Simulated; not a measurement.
Single-point calculation of Eu

Eu (4 atoms in the cell), computed with DFT LDA, scalar-relativistic, plane waves, PAW; levels and slopes on a dense k mesh at the converged density, spin-polarised.

The structure derives from a Materials Project entry. Figures and captions count atoms from 1; the log counts them from 0 in places.

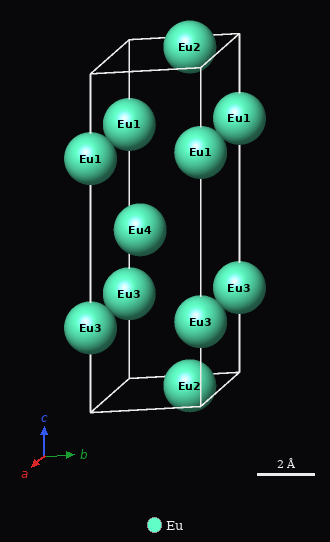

Figure 1. The input geometry (spheres-only view of the cell of the calculation, seen slightly off an axis; atoms are numbered from 1 in the order of the input). An atom can appear more than once, as a periodic image.

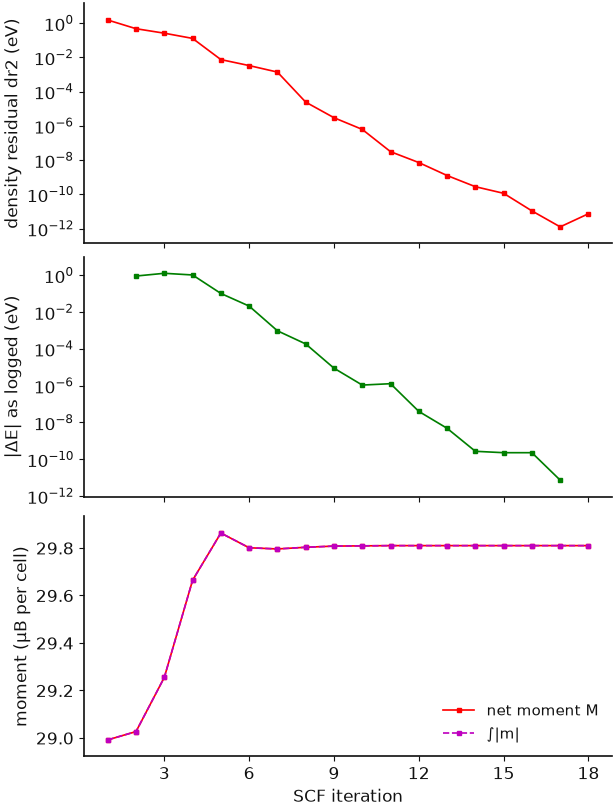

Figure 2. Convergence of the self-consistent field: density residual dr2, size of the energy change and magnetic moment against the SCF iteration. The residual comes down, with one marked jump up, by a factor of about 6, at step 18. The net moment goes from 29.0 to 29.8 μB per cell.

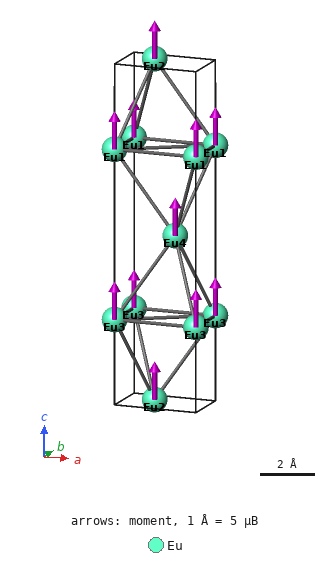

Figure 3. Magnetic moments of the sites as pink arrows (ball-and-stick view of the cell of the calculation, seen slightly off an axis; atoms are numbered from 1 in the order of the input); small moments hardly show. The run is collinear, so the axis drawn is arbitrary. Site moments: Eu1, Eu3 (7.16 μB); Eu2, Eu4 (7.15 μB). They are counted near the atoms and needn't add up to the moment of the cell.

These pictures come from the run below.

Input file
```yaml
crystal:
  lattice:
    - [3.98309649, 0.0, 0.0]
    - [-1.99154825, 3.44946275, 0.0]
    - [0.0, 0.0, 12.76623735]
  atoms:
    - { symbol: Eu, position: [0.0, 0.0, 0.74977236], spin: 7.0 }
    - { symbol: Eu, position: [0.33333333, 0.66666667, 0.0], spin: 7.0 }
    - { symbol: Eu, position: [0.0, 0.0, 0.25022764], spin: 7.0 }
    - { symbol: Eu, position: [0.66666667, 0.33333333, 0.5], spin: 7.0 }
basis:
  ecutwfc: 420
kpoints:
  mp_grid: { grid: [12, 12, 4] }
hamiltonian:
  xc: lda
  pseudopotentials: { kind: paw }
scf:
  occupations: { method: gaussian, width: 0.05 }
output:
  forces: true
  eigenvalues: true
  eigenstates:
    nscf_kmesh: { grid: [30, 30, 8] }
    top_band: c6
    de_dk: true
    localisation: false
  stress: true
  populations: true
checkpoint:
  write: ck
  compress: false
  write_wavefunctions: false
  write_every: 100000
magnetization:
  spin_polarized: true
```

Run as:
```bash
dft run input.yaml --threads 1 --pin off --max-ram 3072MiB --backend cpu --events-out ev --progress --plain --runs-dir out
```

Output
```
Eu: projections on atomic orbitals take those of the free atom [Kr 4d10] 4f7 5s2 5p6 5d0 6s2, of charge +0.00 (hamiltonian.pseudopotentials.projection_atoms); the dataset's partial waves leave at most 1.0e-3 of an orbital's norm unspanned inside its sphere
band count auto-derived: 59 (N_el = 68.0; filled up to band 34; 58 by the electrons, moments and atoms)
Engine: dft, aarch64-unknown-linux-gnu
Pseudopotentials: kind: paw
Pseudopotential: Eu, paw, valence charge 17, recommended cutoff 420 eV (normal), Eu.paw
Functional definition: SPW92
  exchange = slater_x
  correlation = pw_c
Crystal: 4 atoms, lattice volume = 175.402 Å³
Basis set: ecut = 420 eV, 3451 PW (Γ)
Bands: 59, of which v1, the nominal top of the filled ones, is band 34 counted from 1 (33 counted from 0)
Symmetry: 12 space group operations
Space group: P-6m2 (ITA 187), of the structure as read, at distance tolerance 5.6e-5 Å
Magnetic group: BNS 187.209 (UNI 1439), of the structure as read, at distance tolerance 5.6e-5 Å
k-points: 57 of 576 (time reversal used)
Non-local potential: Eu, projectors of the file, l = 0: 3, l = 1: 2, l = 2: 2, l = 3: 3
PAW form: soft (Blöchl's): semilocal exchange-correlation on the pseudo side does not see the compensation charge
PAW frozen core: Eu, regenerated for the run's functional, and the local potential with it (the file was generated under x = pbe(κ = 0.804, μ = 0.2195149727645171), c = pbe(β = 0.06672455060314922))
PAW one-centre angular grid: Eu, 590 points (default); XC on 64 Gauss nodes
Initial density: superposition of atomic densities (chi_scale 0.1, normalization cell)
Starting moments: Σ|m| = 28 μB on 4 of 4 sites
Initial wavefunctions: pseudopotential atomic-orbital guess
Functional: x = slater, c = lda
iter 1 solved again at ethr=2.21e-3 eV; its pass at ethr=3.10e-3 eV (dr2=1.50e0 eV) is discarded
SCF iter   1: F=—  HF=-34258.887671 eV  |F-HF|=—  |Δ(HF+E_count)|=         —  Δρ=4.86e-2 (↑4.86e-2 ↓1.83e-2)  dr2=1.52e0  dr2_m=1.69e0  M=28.992 μB ∫|m|=28.992 μB  β_m=0.30  ethr=2.21e-3  ⟨swp⟩=1.0  Hψ=30544  notcnv=0
Mixer restart at iter 1: flushing history
preconditioner: auto → Kerker (q_TF=auto, 2.330 Å⁻¹)  [metal: Δε(μ)=0.003 eV  Ē_g=11.466 eV  σ=0.050 eV  W_gap=0.04  n_scr=38 (ndim 8)  ℏωp=21.7 eV  f_vac=0.000  D(μ)=20.91/eV (n_scr^D=264)]
spin=Collinear: Kerker preconditioning applied to the charge; magnetization (m = ρ↑ − ρ↓) channel mixes plain (no charge-response kernel on spin).
SCF iter   2: F=—  HF=-34259.789727 eV  |F-HF|=—  |Δ(HF+E_count)|=   9.02e-1  Δρ=2.95e-2 (↑2.95e-2 ↓1.28e-2)  dr2=4.72e-1  dr2_m=6.85e-1  M=29.027 μB ∫|m|=29.027 μB  β_m=0.46  ethr=2.21e-3  ⟨swp⟩=3.8  Hψ=14556  notcnv=0
SCF iter   3: F=—  HF=-34261.056434 eV  |F-HF|=—  |Δ(HF+E_count)|=    1.27e0  Δρ=1.60e-2 (↑1.60e-2 ↓4.22e-3)  dr2=2.58e-1  dr2_m=1.50e-1  M=29.255 μB ∫|m|=29.255 μB  β_m=0.70  ethr=6.95e-4  ⟨swp⟩=4.0  Hψ=18589  notcnv=0  defer=198
SCF iter   4: F=—  HF=-34262.084453 eV  |F-HF|=—  |Δ(HF+E_count)|=    1.03e0  Δρ=5.33e-3 (↑5.33e-3 ↓2.70e-3)  dr2=1.28e-1  dr2_m=7.06e-3  M=29.664 μB ∫|m|=29.664 μB  β_m=0.85  ethr=3.79e-4  ⟨swp⟩=4.1  Hψ=18969  notcnv=0  defer=342
SCF iter   5: F=—  HF=-34262.186817 eV  |F-HF|=—  |Δ(HF+E_count)|=   1.02e-1  Δρ=2.12e-3 (↑2.12e-3 ↓9.24e-4)  dr2=7.42e-3  dr2_m=1.79e-3  M=29.863 μB ∫|m|=29.863 μB  β_m=0.92  ethr=1.88e-4  ⟨swp⟩=4.4  Hψ=19166  notcnv=0  defer=492
SCF iter   6: F=—  HF=-34262.207814 eV  |F-HF|=—  |Δ(HF+E_count)|=   2.10e-2  Δρ=1.10e-3 (↑1.10e-3 ↓3.18e-4)  dr2=3.31e-3  dr2_m=4.81e-4  M=29.801 μB ∫|m|=29.801 μB  β_m=0.83  ethr=1.09e-5  ⟨swp⟩=3.0  Hψ=14747  notcnv=0  defer=701
SCF iter   7: F=—  HF=-34262.206860 eV  |F-HF|=—  |Δ(HF+E_count)|=   9.54e-4  Δρ=7.69e-4 (↑7.69e-4 ↓1.57e-4)  dr2=1.38e-3  dr2_m=2.42e-4  M=29.796 μB ∫|m|=29.796 μB  β_m=0.70  ethr=4.86e-6  ⟨swp⟩=2.8  Hψ=11221  notcnv=0  defer=692
SCF iter   8: F=—  HF=-34262.207044 eV  |F-HF|=—  |Δ(HF+E_count)|=   1.84e-4  Δρ=6.91e-5 (↑6.91e-5 ↓5.50e-5)  dr2=2.43e-5  dr2_m=2.04e-6  M=29.803 μB ∫|m|=29.803 μB  β_m=0.85  ethr=2.02e-6  ⟨swp⟩=2.1  Hψ=12482  notcnv=0  defer=688
SCF iter   9: F=—  HF=-34262.207053 eV  |F-HF|=—  |Δ(HF+E_count)|=   8.86e-6  Δρ=4.60e-5 (↑4.60e-5 ↓1.31e-5)  dr2=2.98e-6  dr2_m=8.95e-7  M=29.808 μB ∫|m|=29.808 μB  β_m=0.93  ethr=3.58e-8  ⟨swp⟩=3.0  Hψ=11680  notcnv=0  defer=688
SCF iter  10: F=—  HF=-34262.207052 eV  |F-HF|=—  |Δ(HF+E_count)|=   1.07e-6  Δρ=1.88e-5 (↑1.88e-5 ↓3.94e-6)  dr2=6.18e-7  dr2_m=1.46e-7  M=29.809 μB ∫|m|=29.809 μB  β_m=0.96  ethr=4.38e-9  ⟨swp⟩=2.0  Hψ=10639  notcnv=0  defer=687
SCF iter  11: F=—  HF=-34262.207053 eV  |F-HF|=—  |Δ(HF+E_count)|=   1.27e-6  Δρ=3.08e-6 (↑3.08e-6 ↓1.68e-6)  dr2=3.09e-8  dr2_m=4.58e-9  M=29.810 μB ∫|m|=29.810 μB  β_m=0.98  ethr=9.09e-10  ⟨swp⟩=2.0  Hψ=10622  notcnv=0  defer=687
SCF iter  12: F=—  HF=-34262.207053 eV  |F-HF|=—  |Δ(HF+E_count)|=   3.97e-8  Δρ=1.82e-6 (↑1.82e-6 ↓5.03e-7)  dr2=7.15e-9  dr2_m=1.37e-9  M=29.810 μB ∫|m|=29.810 μB  β_m=0.99  ethr=4.54e-11  ⟨swp⟩=2.3  Hψ=10698  notcnv=0  defer=687
SCF iter  13: F=—  HF=-34262.207053 eV  |F-HF|=—  |Δ(HF+E_count)|=   4.79e-9  Δρ=7.21e-7 (↑7.21e-7 ↓1.79e-7)  dr2=1.25e-9  dr2_m=2.17e-10  M=29.810 μB ∫|m|=29.810 μB  β_m=0.86  ethr=1.05e-11  ⟨swp⟩=2.1  Hψ=10088  notcnv=0  defer=687
SCF iter  14: F=—  HF=-34262.207053 eV  |F-HF|=—  |Δ(HF+E_count)|=  2.69e-10  Δρ=3.24e-7 (↑3.24e-7 ↓6.39e-8)  dr2=2.78e-10  dr2_m=3.87e-11  M=29.810 μB ∫|m|=29.810 μB  β_m=0.69  ethr=1.84e-12  ⟨swp⟩=2.0  Hψ=10528  notcnv=0  defer=687
SCF iter  15: F=—  HF=-34262.207053 eV  |F-HF|=—  |Δ(HF+E_count)|=  2.26e-10  Δρ=2.51e-7 (↑2.51e-7 ↓4.64e-8)  dr2=1.14e-10  dr2_m=2.47e-11  M=29.810 μB ∫|m|=29.810 μB  β_m=0.69  ethr=1.00e-12  ⟨swp⟩=2.1  Hψ=9843  notcnv=0  defer=687
SCF iter  16: F=—  HF=-34262.207053 eV  |F-HF|=—  |Δ(HF+E_count)|=  2.26e-10  Δρ=5.53e-8 (↑5.53e-8 ↓2.27e-8)  dr2=1.07e-11  dr2_m=1.28e-12  M=29.810 μB ∫|m|=29.810 μB  β_m=0.71  ethr=1.00e-12  ⟨swp⟩=2.0  Hψ=9389  notcnv=0  defer=687
SCF iter  17: F=—  HF=-34262.207053 eV  |F-HF|=—  |Δ(HF+E_count)|=  7.28e-12  Δρ=2.43e-8 (↑2.43e-8 ↓7.89e-9)  dr2=1.25e-12  dr2_m=2.62e-13  M=29.810 μB ∫|m|=29.810 μB  β_m=0.85  ethr=1.00e-12  ⟨swp⟩=1.0  Hψ=6726  notcnv=0  defer=687
SCF iter  18: F=-34262.207053 eV  HF=-34262.207053 eV  |F-HF|=7.28e-12  |Δ(HF+E_count)|=    0.00e0  Δρ=6.62e-8 (↑6.62e-8 ↓2.89e-9)  dr2=7.31e-12  dr2_m=1.74e-12  M=29.810 μB ∫|m|=29.810 μB  ethr=1.00e-12  ⟨swp⟩=13.2  Hψ=35297  notcnv=0
SCF 1 converged in 18 iterations: F = -34262.207053 eV  dr2 = 7.31e-12
  greatest PAW one-centre occupation: 1.001 electrons in one spin orbital (limit 2), on the Eu atom at site 3 (counted from 0), in its partial waves of l = 0
NSCF: frozen V_eff on 455 k-points
SCF converged after 18 iterations
Magnetization: 29.8101 μB (48.9051 up, 19.0949 down)
Absolute magnetization: 29.8101 μB (∫|ρ↑−ρ↓|, with the PAW one-centre terms)
Spin contamination: 0.0140 ħ² per cell (⟨S²⟩ above its minimum at these occupations)
Per-site moments (μB) at R_I (Å): [(7.15999471440099, 1.6217001929517028), (7.153342702721663, 1.6236453799740869), (7.159994714400984, 1.6217001929517025), (7.153228333372508, 1.6217001929517025)]
Free energy (F): -34262.207053 eV
Harris-Foulkes:  -34262.207053 eV  (|F-HF|=7.28e-12)
Internal energy: -34262.197898 eV  (E = F + TS)
E sigma→0 (E₀):  -34262.202476 eV
Entropy (-TS):   -0.009155 eV (-2.289 meV/atom)
Fermi energy:    8.340862 eV
--- Per-component energies (eV) ---
  E_band       = -232.270692
  E_kinetic    = 1399.295963
  E_local      = -8796.723658  (includes V_loc(G=0)·N_el)
  E_nonlocal   = 1922.924941
  E_hartree    = 3477.911625
  E_xc         = -696.510610
  E_vxc        = -801.828736  (∫ρ·V_xc dr)
  E_paw        = -24757.123141  (= ΣΔE_a)
  E_vpaw       = -911.762156  (= ΣTr[D̂ρ^β])
  E_aug_tail   = -0.000001  (compensation charges beyond the density's cutoff)
  E_ewald      = -6816.512570
  E_core_change = 4.539554  (= ΣΔE_core)
  E_smearing   = -0.009155  (= −TS)
  E_closure    = -0.000000  (closes the sum)
  Σ components = -34262.207053   (vs F -34262.207053, Δ=0.00e0)
--- Forces (eV/Å), atoms counted from 1 ---
  atom   1  Eu     0.00000000     0.00000000     0.00382685
  atom   2  Eu     0.00000000     0.00000000     0.00000000
  atom   3  Eu     0.00000000     0.00000000    -0.00382685
  atom   4  Eu     0.00000000     0.00000000     0.00000000
  max |Σ_I F_I| component: 2.79e-17 eV/Å
--- Stress (GPa, compression-positive) ---
       -3.215919      -0.000000       0.000000
        0.000000      -3.215919       0.000000
        0.000000       0.000000      -2.830915
  P = ⅓ Tr σ = -3.0876 GPa (-30.876 kbar)
--- Band table (eV; the first three rows and the last of 114) ---
  k-point 0 ↑: bands = ["-33.1543", "-33.1430", "-33.1353", "-33.1239", "-12.1489", "-11.9506", "-11.9464", "-11.8048", "-11.8048", "-11.7785", "-11.7785", "-11.7715", "-11.7715", "-11.7449", "-11.7449", "-11.7374", "4.0817", "5.2903", "5.2975", "6.6429", "7.7845", "7.8014", "7.8298", "7.8571", "7.8613", "7.8707", "7.8857", "7.8857", "7.8960", "7.8960", "7.9129", "7.9190", "7.9190", "7.9309", "7.9412", "7.9412", "7.9489", "7.9489", "7.9653", "7.9653", "8.0181", "8.0181", "8.0265", "8.0270", "8.0302", "8.0302", "8.0422", "8.0430", "9.0948", "9.3250", "9.3391", "9.9282", "9.9282", "9.9782", "9.9782", "10.2151", "10.3376", "10.3376", "10.4333"]
  k-point 1 ↑: bands = ["-33.1533", "-33.1460", "-33.1324", "-33.1249", "-12.1340", "-12.0264", "-11.8690", "-11.8026", "-11.8026", "-11.7869", "-11.7869", "-11.7632", "-11.7632", "-11.7538", "-11.7472", "-11.7472", "4.1671", "4.8055", "5.8129", "6.5503", "7.7902", "7.8021", "7.8244", "7.8432", "7.8682", "7.8839", "7.8886", "7.8886", "7.8986", "7.8986", "7.9106", "7.9114", "7.9114", "7.9217", "7.9246", "7.9246", "7.9684", "7.9684", "7.9770", "7.9770", "8.0122", "8.0122", "8.0229", "8.0229", "8.0266", "8.0269", "8.0423", "8.0429", "9.0573", "9.1222", "9.6146", "9.9662", "9.9662", "10.0177", "10.0177", "10.1299", "10.2744", "10.2744", "10.3597"]
  k-point 2 ↑: bands = ["-33.1505", "-33.1500", "-33.1288", "-33.1272", "-12.0916", "-12.0909", "-11.8016", "-11.7993", "-11.7966", "-11.7966", "-11.7959", "-11.7959", "-11.7545", "-11.7545", "-11.7528", "-11.7528", "4.4149", "4.4170", "6.2627", "6.2648", "7.8010", "7.8011", "7.8240", "7.8241", "7.8871", "7.8872", "7.8963", "7.8963", "7.8966", "7.8966", "7.9072", "7.9074", "7.9101", "7.9101", "7.9103", "7.9103", "7.9878", "7.9878", "7.9881", "7.9881", "8.0067", "8.0067", "8.0067", "8.0067", "8.0268", "8.0268", "8.0424", "8.0429", "9.0275", "9.0358", "9.9014", "9.9102", "10.0474", "10.0474", "10.0480", "10.0480", "10.2333", "10.2333", "10.2354"]
  k-point 56 ↓: bands = ["-30.1360", "-30.1360", "-30.1305", "-30.1282", "-9.7844", "-9.7839", "-9.7602", "-9.7594", "-9.6925", "-9.6924", "-9.6707", "-9.6682", "-9.5270", "-9.5250", "-9.5196", "-9.5176", "8.7895", "8.7896", "8.8173", "8.8177", "8.8961", "8.8965", "8.9739", "8.9748", "9.9715", "9.9740", "9.9868", "9.9868", "11.4774", "11.4833", "11.8001", "11.8016", "12.0771", "12.0779", "12.2180", "12.2193", "12.2901", "12.2905", "12.3531", "12.3542", "12.4800", "12.4806", "12.4839", "12.4843", "12.4966", "12.4971", "12.5422", "12.5422", "12.5434", "12.5435", "12.5446", "12.5449", "12.5474", "12.5477", "12.5718", "12.5723", "12.7990", "12.8017", "13.1418"]
--- Löwdin populations: 4 sites ---
  site symbol       q [e]    m [muB]
     0     Eu     16.9863     7.4555
     1     Eu     16.9686     7.4284
     2     Eu     16.9863     7.4555
     3     Eu     16.9696     7.4304
  spilling = 0.001311 (of n_electrons = 68.000000)
--- Fermi surface from the table of eigenstates not read: the table's bands end at the surface's level or under it (raise output.eigenstates.top_band) ---
```

Key numbers

| quantity | value |
| --- | --- |
| outcome | converged |
| space group (tolerance 0.01 Å) | P-6m2 (187) |
| electrons treated | 68 |
| free energy | −34262.2071 eV |
| Fermi energy | 8.341 eV |
| net moment of the cell | 29.81 μB |
| integrated absolute moment | 29.81 μB |
| pressure | −3.09 GPa |
| largest force (length of the vector) | 0.004 eV/Å |
| hardware | 1 thread of Arm Neoverse V1, 112 GiB of memory available, shared host |
| wall time | 21 min |
| peak memory | 2.6 GiB |
